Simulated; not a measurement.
# SiCO (triplet): PBE, r2SCAN, PBE0, B3LYP, CAM-B3LYP over vertical spin and charge gaps and displaced geometries, cc-pVDZ

Aim: run SiCO (triplet) with these functionals over vertical spin and charge gaps and displaced geometries, and hold them against the top wave-function level at the same points.

Method: cc-pVDZ, all electrons in the functionals; program: unnamed code, Gaussian basis.

To be run: PBE, r2SCAN, PBE0, B3LYP, CAM-B3LYP, at charge 0, triplet; charge 0, singlet; charge 0, quintet; charge 1, doublet; charge 1, quartet; displaced geometry v1; displaced geometry v2 (not every functional at every point).

25 further runs of the same task are left out: 3 for a known fault of the program, 8 that didn't finish, 14 set aside as unsound or not needed.

**1. The system**

The geometry is a PBE0/def2-TZVP stationary point (not a proven minimum).

3 atoms, charge 0, spin multiplicity 3.

Atoms are counted from 1 here; the program's logs count them from 0.

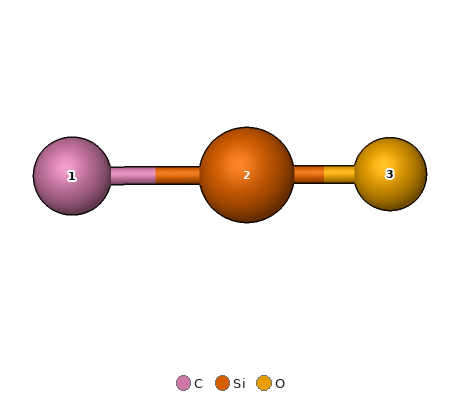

The structure; carbon pink, silicon orange, oxygen amber; atoms are numbered from 1 in the order of the file.

No dispersion term is added. B3LYP takes the VWN-RPA correlation.

The geometry shown and the zero of energy belong to the point charge 0, triplet. The yardstick, UCCSD(T), and other wave-function levels (R restricted, U unrestricted, valence and pair active spaces) come from earlier runs.

**2. PBE, charge 0, triplet**

Contents of in.yaml:

```yaml
crystal:
  periodic: [false, false, false]
  atoms:
    - {symbol: C, position_ang: [0.000000, 0.000000, 1.727200]}
    - {symbol: Si, position_ang: [0.000000, 0.000000, -0.108700]}
    - {symbol: O, position_ang: [0.000000, 0.000000, -1.618500]}
basis:
  gaussian: {orbitals: cc-pVDZ}
magnetization: {spin_polarized: true, initial_magnetization: 2}
hamiltonian: {xc: {name: PBE}}
output: {orbitals: {seedname: orbitals}}
```

The run is started by

```sh
dft run in.yaml --threads 1 --pin off --events-out ev --progress --plain --max-ram 2393MiB
```

Standard output, cut to the lines that bear on the results:

```text
Functional definition: PBE
  name "PBE"
  cite "Perdew, Burke & Ernzerhof, Phys. Rev. Lett. 77, 3865 (1996) doi:10.1103/PhysRevLett.77.3865"
  parent pbe
[...]
553 factors; their error is unknown
[...]
mean field -10948.76741043 eV, -402.3597809920 hartree, gradient 1.4e-5 eV, S^2 2.004374; 0 other end points of the search recorded, 0 dependent functions left out
reference -10948.76743326 eV, -402.3597818314 hartree; 15, 13 occupied and 31, 33 virtual orbitals, 553 factors
Total energy: -10948.76743326 eV, -402.3597818314 hartree
```

It took 1.1 s on 1 thread of Arm Neoverse V2, shared host.

From the report: ⟨S²⟩ of the determinant 2.004 (pure triplet: 2.00).

**3. PBE, charge 0, singlet**

in.yaml: that of step 2 with these lines changed.

```diff
@@ -8,3 +8,3 @@
   gaussian: {orbitals: cc-pVDZ}
-magnetization: {spin_polarized: true, initial_magnetization: 2}
+magnetization: {spin_polarized: true, initial_magnetization: 0}
 hamiltonian: {xc: {name: PBE}}
```

The command is unchanged.

Standard output, cut to the lines that bear on the results:

```text
Functional definition: PBE
  name "PBE"
  cite "Perdew, Burke & Ernzerhof, Phys. Rev. Lett. 77, 3865 (1996) doi:10.1103/PhysRevLett.77.3865"
  parent pbe
[...]
553 factors; their error is unknown
[...]
mean field -10948.46207466 eV, -402.3485601098 hartree, gradient 1.7e-5 eV, S^2 1.003458; 10 other end points of the search recorded, 0 dependent functions left out
reference -10948.46209731 eV, -402.3485609420 hartree; 14, 14 occupied and 32, 32 virtual orbitals, 553 factors
Total energy: -10948.46209731 eV, -402.3485609420 hartree
```

It took 7 s on 1 thread of Arm Neoverse V2, shared host.

From the report: ⟨S²⟩ of the determinant 1.003 (pure singlet: 0.00). The determinant is far from a pure spin state, so its energy mixes those of several spin states (harmless only where they are near-degenerate, as at dissociation).

From charge 0, triplet: +0.305 eV.

**4. PBE, charge 0, quintet**

in.yaml: that of step 3 with these lines changed.

```diff
@@ -8,3 +8,3 @@
   gaussian: {orbitals: cc-pVDZ}
-magnetization: {spin_polarized: true, initial_magnetization: 0}
+magnetization: {spin_polarized: true, initial_magnetization: 4}
 hamiltonian: {xc: {name: PBE}}
```

The command is unchanged.

Standard output, cut to the lines that bear on the results:

```text
Functional definition: PBE
  name "PBE"
  cite "Perdew, Burke & Ernzerhof, Phys. Rev. Lett. 77, 3865 (1996) doi:10.1103/PhysRevLett.77.3865"
  parent pbe
[...]
553 factors; their error is unknown
[...]
mean field -10945.50759437 eV, -402.2399849615 hartree, gradient 1.0e-5 eV, S^2 6.003091; 3 other end points of the search recorded, 0 dependent functions left out
reference -10945.50761769 eV, -402.2399858186 hartree; 16, 12 occupied and 30, 34 virtual orbitals, 553 factors
Total energy: -10945.50761769 eV, -402.2399858186 hartree
```

It took 2 s on 1 thread of Arm Neoverse V2, shared host.

From the report: ⟨S²⟩ of the determinant 6.003 (pure quintet: 6.00).

From charge 0, triplet: +3.260 eV.

**5. PBE, charge 1, doublet**

in.yaml: that of step 4 with these lines changed.

```diff
@@ -8,3 +8,4 @@
   gaussian: {orbitals: cc-pVDZ}
-magnetization: {spin_polarized: true, initial_magnetization: 4}
+total_charge: 1
+magnetization: {spin_polarized: true, initial_magnetization: 1}
 hamiltonian: {xc: {name: PBE}}
```

Same command.

Standard output, cut to the lines that bear on the results:

```text
Functional definition: PBE
  name "PBE"
  cite "Perdew, Burke & Ernzerhof, Phys. Rev. Lett. 77, 3865 (1996) doi:10.1103/PhysRevLett.77.3865"
  parent pbe
[...]
553 factors; their error is unknown
[...]
mean field -10938.19830313 eV, -401.9713734630 hartree, gradient 2.1e-5 eV, S^2 1.152022; 15 other end points of the search recorded, 0 dependent functions left out
reference -10938.19833040 eV, -401.9713744650 hartree; 14, 13 occupied and 32, 33 virtual orbitals, 553 factors
Total energy: -10938.19833040 eV, -401.9713744650 hartree
```

Run time: 7.5 s. Hardware: 1 thread of Arm Neoverse V2, shared host.

From the report: ⟨S²⟩ of the determinant 1.152 (pure doublet: 0.75).

From charge 0, triplet: +10.569 eV.

**6. PBE, charge 1, quartet**

in.yaml: that of step 5 with these lines changed.

```diff
@@ -9,3 +9,3 @@
 total_charge: 1
-magnetization: {spin_polarized: true, initial_magnetization: 1}
+magnetization: {spin_polarized: true, initial_magnetization: 3}
 hamiltonian: {xc: {name: PBE}}
```

Same command.

Standard output, cut to the lines that bear on the results:

```text
Functional definition: PBE
  name "PBE"
  cite "Perdew, Burke & Ernzerhof, Phys. Rev. Lett. 77, 3865 (1996) doi:10.1103/PhysRevLett.77.3865"
  parent pbe
[...]
553 factors; their error is unknown
[...]
mean field -10938.20880976 eV, -401.9717595744 hartree, gradient 1.2e-5 eV, S^2 3.754286; 3 other end points of the search recorded, 0 dependent functions left out
reference -10938.20883742 eV, -401.9717605909 hartree; 15, 12 occupied and 31, 34 virtual orbitals, 553 factors
Total energy: -10938.20883742 eV, -401.9717605909 hartree
```

Wall time 2.1 s (1 thread of Arm Neoverse V2, shared host).

From the report: ⟨S²⟩ of the determinant 3.754 (pure quartet: 3.75).

From charge 0, triplet: +10.559 eV.

**7. PBE, displaced geometry v1**

Contents of in.yaml:

```yaml
crystal:
  periodic: [false, false, false]
  atoms:
    - {symbol: C, position_ang: [-0.015433, -0.009008, 1.748840]}
    - {symbol: Si, position_ang: [-0.016266, -0.025151, -0.098213]}
    - {symbol: O, position_ang: [0.031698, 0.034159, -1.650627]}
basis:
  gaussian: {orbitals: cc-pVDZ}
magnetization: {spin_polarized: true, initial_magnetization: 2}
hamiltonian: {xc: {name: PBE}}
output: {orbitals: {seedname: orbitals}}
```

The command is unchanged.

Standard output, cut to the lines that bear on the results:

```text
Functional definition: PBE
  name "PBE"
  cite "Perdew, Burke & Ernzerhof, Phys. Rev. Lett. 77, 3865 (1996) doi:10.1103/PhysRevLett.77.3865"
  parent pbe
[...]
553 factors; their error is unknown
[...]
mean field -10948.84980363 eV, -402.3628088864 hartree, gradient 8.3e-5 eV, S^2 2.004817; 0 other end points of the search recorded, 0 dependent functions left out
reference -10948.84982662 eV, -402.3628097313 hartree; 15, 13 occupied and 31, 33 virtual orbitals, 553 factors
Total energy: -10948.84982662 eV, -402.3628097313 hartree
```

It took 0.96 s on 1 thread of Arm Neoverse V2, shared host.

From the report: ⟨S²⟩ of the determinant 2.005 (pure triplet: 2.00).

From charge 0, triplet: -0.082 eV.

**8. PBE, displaced geometry v2**

Contents of in.yaml:

```yaml
crystal:
  periodic: [false, false, false]
  atoms:
    - {symbol: C, position_ang: [0.084376, 0.005225, 1.722198]}
    - {symbol: Si, position_ang: [-0.080498, 0.013599, -0.102109]}
    - {symbol: O, position_ang: [-0.003878, -0.018825, -1.620089]}
basis:
  gaussian: {orbitals: cc-pVDZ}
magnetization: {spin_polarized: true, initial_magnetization: 2}
hamiltonian: {xc: {name: PBE}}
output: {orbitals: {seedname: orbitals}}
```

Launched as before.

Standard output, cut to the lines that bear on the results:

```text
Functional definition: PBE
  name "PBE"
  cite "Perdew, Burke & Ernzerhof, Phys. Rev. Lett. 77, 3865 (1996) doi:10.1103/PhysRevLett.77.3865"
  parent pbe
[...]
553 factors; their error is unknown
[...]
mean field -10948.78761666 eV, -402.3605235573 hartree, gradient 5.3e-5 eV, S^2 2.004565; 0 other end points of the search recorded, 0 dependent functions left out
reference -10948.78763983 eV, -402.3605244088 hartree; 15, 13 occupied and 31, 33 virtual orbitals, 553 factors
Total energy: -10948.78763983 eV, -402.3605244088 hartree
```

Wall time 0.96 s (1 thread of Arm Neoverse V2, shared host).

From the report: ⟨S²⟩ of the determinant 2.005 (pure triplet: 2.00).

From charge 0, triplet: -0.020 eV.

**9. r2SCAN, charge 0, triplet**

Contents of in.yaml:

```yaml
crystal:
  periodic: [false, false, false]
  atoms:
    - {symbol: C, position_ang: [0.000000, 0.000000, 1.727200]}
    - {symbol: Si, position_ang: [0.000000, 0.000000, -0.108700]}
    - {symbol: O, position_ang: [0.000000, 0.000000, -1.618500]}
basis:
  gaussian: {orbitals: cc-pVDZ}
magnetization: {spin_polarized: true, initial_magnetization: 2}
hamiltonian: {xc: {name: r2SCAN}}
```

Launched as before.

Standard output, cut to the lines that bear on the results:

```text
Functional definition: r2SCAN
  name "r2SCAN"
  cite "Furness, Kaplan, Ning, Perdew & Sun, J. Phys. Chem. Lett. 11, 8208 (2020) doi:10.1021/acs.jpclett.0c02405"
  cite "Furness, Kaplan, Ning, Perdew & Sun, J. Phys. Chem. Lett. 11, 9248 (2020) doi:10.1021/acs.jpclett.0c03077"
  parent r2scan
[...]
553 factors; their error is unknown
[...]
mean field -10953.81150649 eV, -402.5451481034 hartree, gradient 7.0e-5 eV, S^2 2.009245; 0 other end points of the search recorded, 0 dependent functions left out
reference -10953.81151431 eV, -402.5451483907 hartree; 15, 13 occupied and 31, 33 virtual orbitals, 553 factors
Total energy: -10953.81151431 eV, -402.5451483907 hartree
```

Run time: 2.8 s. Hardware: 1 thread of Arm Neoverse V2, shared host.

From the report: ⟨S²⟩ of the determinant 2.009 (pure triplet: 2.00).

**10. r2SCAN, charge 0, singlet**

in.yaml: that of step 9 with these lines changed.

```diff
@@ -8,3 +8,3 @@
   gaussian: {orbitals: cc-pVDZ}
-magnetization: {spin_polarized: true, initial_magnetization: 2}
+magnetization: {spin_polarized: true, initial_magnetization: 0}
 hamiltonian: {xc: {name: r2SCAN}}
```

Launched as before.

Standard output, cut to the lines that bear on the results:

```text
Functional definition: r2SCAN
  name "r2SCAN"
  cite "Furness, Kaplan, Ning, Perdew & Sun, J. Phys. Chem. Lett. 11, 8208 (2020) doi:10.1021/acs.jpclett.0c02405"
  cite "Furness, Kaplan, Ning, Perdew & Sun, J. Phys. Chem. Lett. 11, 9248 (2020) doi:10.1021/acs.jpclett.0c03077"
  parent r2scan
[...]
553 factors; their error is unknown
[...]
mean field -10953.54718562 eV, -402.5354344907 hartree, gradient 4.9e-6 eV, S^2 1.006838; 4 other end points of the search recorded, 0 dependent functions left out
reference -10953.54719337 eV, -402.5354347753 hartree; 14, 14 occupied and 32, 32 virtual orbitals, 553 factors
Total energy: -10953.54719337 eV, -402.5354347753 hartree
```

Wall time 11 s (1 thread of Arm Neoverse V2, shared host).

From the report: ⟨S²⟩ of the determinant 1.007 (pure singlet: 0.00). The determinant is far from a pure spin state, so its energy mixes those of several spin states (harmless only where they are near-degenerate, as at dissociation).

From charge 0, triplet: +0.264 eV.

**11. r2SCAN, charge 0, quintet**

in.yaml: that of step 10 with these lines changed.

```diff
@@ -8,3 +8,4 @@
   gaussian: {orbitals: cc-pVDZ}
-magnetization: {spin_polarized: true, initial_magnetization: 0}
+magnetization: {spin_polarized: true, initial_magnetization: 4}
 hamiltonian: {xc: {name: r2SCAN}}
+output: {forces: true}
```

Same command.

Standard output:

```text
Functional definition: r2SCAN
  name "r2SCAN"
  cite "Furness, Kaplan, Ning, Perdew & Sun, J. Phys. Chem. Lett. 11, 8208 (2020) doi:10.1021/acs.jpclett.0c02405"
  cite "Furness, Kaplan, Ning, Perdew & Sun, J. Phys. Chem. Lett. 11, 9248 (2020) doi:10.1021/acs.jpclett.0c03077"
  parent r2scan
  parameter k0 = 0.174
  parameter k1 = 0.065
  parameter a1 = 4.9479
  exchange = r2scan_x(k0 = k0, k1 = k1, a1 = a1)
  correlation = r2scan_c
553 factors; their error is unknown
mean field evaluation 1: about -10943.2333 eV, gradient 4.3e1 eV
mean field evaluation 2: about -10800.9135 eV, gradient 1.3e2 eV
mean field evaluation 4: about -10949.6943 eV, gradient 1.2e1 eV
mean field evaluation 8: about -10950.8509 eV, gradient 1.0e-1 eV
mean field evaluation 16: about -10950.8350 eV, gradient 1.7e-4 eV
mean field -10950.83504913 eV, -402.4357653130 hartree, gradient 3.6e-5 eV, S^2 6.009172; 0 other end points of the search recorded, 0 dependent functions left out
the calculation of the forces begins
reference -10950.83505703 eV, -402.4357656031 hartree; 16, 12 occupied and 30, 34 virtual orbitals, 553 factors
Total energy: -10950.83505703 eV, -402.4357656031 hartree
Atom 0 at     0.000000     0.000000     1.727200 Å, force     0.000000    -0.000000     1.536138 eV/Å
Atom 1 at     0.000000     0.000000    -0.108700 Å, force    -0.000000     0.000000     1.838840 eV/Å
Atom 2 at     0.000000     0.000000    -1.618500 Å, force     0.000000    -0.000000    -3.374978 eV/Å
Dipole moment:     0.000000     0.000000     0.601477 e Å
```

It took 3.4 s on 1 thread of Arm Neoverse V2, shared host.

From the report: ⟨S²⟩ of the determinant 6.009 (pure quintet: 6.00).

From charge 0, triplet: +2.976 eV.

**12. r2SCAN, charge 1, doublet**

in.yaml: that of step 11 with these lines changed.

```diff
@@ -8,4 +8,4 @@
   gaussian: {orbitals: cc-pVDZ}
-magnetization: {spin_polarized: true, initial_magnetization: 4}
+total_charge: 1
+magnetization: {spin_polarized: true, initial_magnetization: 1}
 hamiltonian: {xc: {name: r2SCAN}}
-output: {forces: true}
```

The command is unchanged.

Standard output, cut to the lines that bear on the results:

```text
Functional definition: r2SCAN
  name "r2SCAN"
  cite "Furness, Kaplan, Ning, Perdew & Sun, J. Phys. Chem. Lett. 11, 8208 (2020) doi:10.1021/acs.jpclett.0c02405"
  cite "Furness, Kaplan, Ning, Perdew & Sun, J. Phys. Chem. Lett. 11, 9248 (2020) doi:10.1021/acs.jpclett.0c03077"
  parent r2scan
[...]
553 factors; their error is unknown
[...]
mean field -10943.17909081 eV, -402.1544140339 hartree, gradient 1.6e-5 eV, S^2 1.364579; 15 other end points of the search recorded, 0 dependent functions left out
reference -10943.17909914 eV, -402.1544143403 hartree; 14, 13 occupied and 32, 33 virtual orbitals, 553 factors
Total energy: -10943.17909914 eV, -402.1544143403 hartree
```

Wall time 24 s (1 thread of Arm Neoverse V2, shared host).

From the report: ⟨S²⟩ of the determinant 1.365 (pure doublet: 0.75). The determinant is far from a pure spin state, so its energy mixes those of several spin states (harmless only where they are near-degenerate, as at dissociation).

From charge 0, triplet: +10.632 eV.

**13. r2SCAN, charge 1, quartet**

in.yaml: that of step 12 with these lines changed.

```diff
@@ -9,3 +9,3 @@
 total_charge: 1
-magnetization: {spin_polarized: true, initial_magnetization: 1}
+magnetization: {spin_polarized: true, initial_magnetization: 3}
 hamiltonian: {xc: {name: r2SCAN}}
```

Same command.

Standard output, cut to the lines that bear on the results:

```text
Functional definition: r2SCAN
  name "r2SCAN"
  cite "Furness, Kaplan, Ning, Perdew & Sun, J. Phys. Chem. Lett. 11, 8208 (2020) doi:10.1021/acs.jpclett.0c02405"
  cite "Furness, Kaplan, Ning, Perdew & Sun, J. Phys. Chem. Lett. 11, 9248 (2020) doi:10.1021/acs.jpclett.0c03077"
  parent r2scan
[...]
553 factors; their error is unknown
[...]
mean field -10943.45603301 eV, -402.1645914722 hartree, gradient 2.4e-5 eV, S^2 3.759685; 0 other end points of the search recorded, 0 dependent functions left out
reference -10943.45604150 eV, -402.1645917842 hartree; 15, 12 occupied and 31, 34 virtual orbitals, 553 factors
Total energy: -10943.45604150 eV, -402.1645917842 hartree
```

Run time: 3 s. Hardware: 1 thread of Arm Neoverse V2, shared host.

From the report: ⟨S²⟩ of the determinant 3.760 (pure quartet: 3.75).

From charge 0, triplet: +10.355 eV.

**14. r2SCAN, displaced geometry v1**

Contents of in.yaml:

```yaml
crystal:
  periodic: [false, false, false]
  atoms:
    - {symbol: C, position_ang: [-0.015433, -0.009008, 1.748840]}
    - {symbol: Si, position_ang: [-0.016266, -0.025151, -0.098213]}
    - {symbol: O, position_ang: [0.031698, 0.034159, -1.650627]}
basis:
  gaussian: {orbitals: cc-pVDZ}
magnetization: {spin_polarized: true, initial_magnetization: 2}
hamiltonian: {xc: {name: r2SCAN}}
```

Same command.

Standard output, cut to the lines that bear on the results:

```text
Functional definition: r2SCAN
  name "r2SCAN"
  cite "Furness, Kaplan, Ning, Perdew & Sun, J. Phys. Chem. Lett. 11, 8208 (2020) doi:10.1021/acs.jpclett.0c02405"
  cite "Furness, Kaplan, Ning, Perdew & Sun, J. Phys. Chem. Lett. 11, 9248 (2020) doi:10.1021/acs.jpclett.0c03077"
  parent r2scan
[...]
553 factors; their error is unknown
[...]
mean field -10953.85623032 eV, -402.5467916738 hartree, gradient 8.0e-5 eV, S^2 2.010446; 0 other end points of the search recorded, 0 dependent functions left out
reference -10953.85623809 eV, -402.5467919592 hartree; 15, 13 occupied and 31, 33 virtual orbitals, 553 factors
Total energy: -10953.85623809 eV, -402.5467919592 hartree
```

It took 2.8 s on 1 thread of Arm Neoverse V2, shared host.

From the report: ⟨S²⟩ of the determinant 2.010 (pure triplet: 2.00).

From charge 0, triplet: -0.045 eV.

**15. r2SCAN, displaced geometry v2**

Contents of in.yaml:

```yaml
crystal:
  periodic: [false, false, false]
  atoms:
    - {symbol: C, position_ang: [0.084376, 0.005225, 1.722198]}
    - {symbol: Si, position_ang: [-0.080498, 0.013599, -0.102109]}
    - {symbol: O, position_ang: [-0.003878, -0.018825, -1.620089]}
basis:
  gaussian: {orbitals: cc-pVDZ}
magnetization: {spin_polarized: true, initial_magnetization: 2}
hamiltonian: {xc: {name: r2SCAN}}
output: {forces: true}
```

Launched as before.

Standard output:

```text
Functional definition: r2SCAN
  name "r2SCAN"
  cite "Furness, Kaplan, Ning, Perdew & Sun, J. Phys. Chem. Lett. 11, 8208 (2020) doi:10.1021/acs.jpclett.0c02405"
  cite "Furness, Kaplan, Ning, Perdew & Sun, J. Phys. Chem. Lett. 11, 9248 (2020) doi:10.1021/acs.jpclett.0c03077"
  parent r2scan
  parameter k0 = 0.174
  parameter k1 = 0.065
  parameter a1 = 4.9479
  exchange = r2scan_x(k0 = k0, k1 = k1, a1 = a1)
  correlation = r2scan_c
553 factors; their error is unknown
mean field evaluation 1: about -10945.6991 eV, gradient 4.4e1 eV
mean field evaluation 2: about -10826.2249 eV, gradient 1.4e2 eV
mean field evaluation 4: about -10951.5510 eV, gradient 1.8e1 eV
mean field evaluation 8: about -10953.8438 eV, gradient 2.8e-1 eV
mean field evaluation 16: about -10953.8252 eV, gradient 2.5e-4 eV
mean field -10953.82519154 eV, -402.5456510197 hartree, gradient 8.8e-5 eV, S^2 2.009701; 0 other end points of the search recorded, 0 dependent functions left out
the calculation of the forces begins
reference -10953.82519941 eV, -402.5456513090 hartree; 15, 13 occupied and 31, 33 virtual orbitals, 553 factors
Total energy: -10953.82519941 eV, -402.5456513090 hartree
Atom 0 at     0.084376     0.005225     1.722198 Å, force     0.014603     0.003595     0.521118 eV/Å
Atom 1 at    -0.080498     0.013599    -0.102109 Å, force    -0.056484     0.023460     1.082322 eV/Å
Atom 2 at    -0.003878    -0.018825    -1.620089 Å, force     0.041881    -0.027055    -1.603440 eV/Å
Dipole moment:    -0.079203     0.015530     0.077789 e Å
```

Run time: 3.2 s. Hardware: 1 thread of Arm Neoverse V2, shared host.

From the report: ⟨S²⟩ of the determinant 2.010 (pure triplet: 2.00).

From charge 0, triplet: -0.014 eV.

**16. PBE0, charge 0, triplet**

Contents of in.yaml:

```yaml
crystal:
  periodic: [false, false, false]
  atoms:
    - {symbol: C, position_ang: [0.000000, 0.000000, 1.727200]}
    - {symbol: Si, position_ang: [0.000000, 0.000000, -0.108700]}
    - {symbol: O, position_ang: [0.000000, 0.000000, -1.618500]}
basis:
  gaussian: {orbitals: cc-pVDZ}
magnetization: {spin_polarized: true, initial_magnetization: 2}
hamiltonian: {xc: {name: PBE0}}
output: {orbitals: {seedname: orbitals}}
```

Same command.

Standard output, cut to the lines that bear on the results:

```text
Functional definition: PBE0
  name "PBE0"
  cite "Adamo & Barone, J. Chem. Phys. 110, 6158 (1999) doi:10.1063/1.478522"
  cite "Perdew, Burke & Ernzerhof, Phys. Rev. Lett. 77, 3865 (1996) doi:10.1103/PhysRevLett.77.3865"
  parent pbe
[...]
447 factors; integrals over basis functions are off by at most 7.6e-4 eV
[...]
mean field -10949.12547080 eV, -402.3729394682 hartree, gradient 5.0e-5 eV, S^2 2.006963; 0 other end points of the search recorded, 0 dependent functions left out
reference -10949.12548824 eV, -402.3729401089 hartree; 15, 13 occupied and 31, 33 virtual orbitals, 447 factors
Total energy: -10949.12548824 eV, -402.3729401089 hartree
```

It took 1.4 s on 1 thread of Arm Neoverse V2, shared host.

From the report: ⟨S²⟩ of the determinant 2.007 (pure triplet: 2.00).

[end of part 1 of 3]
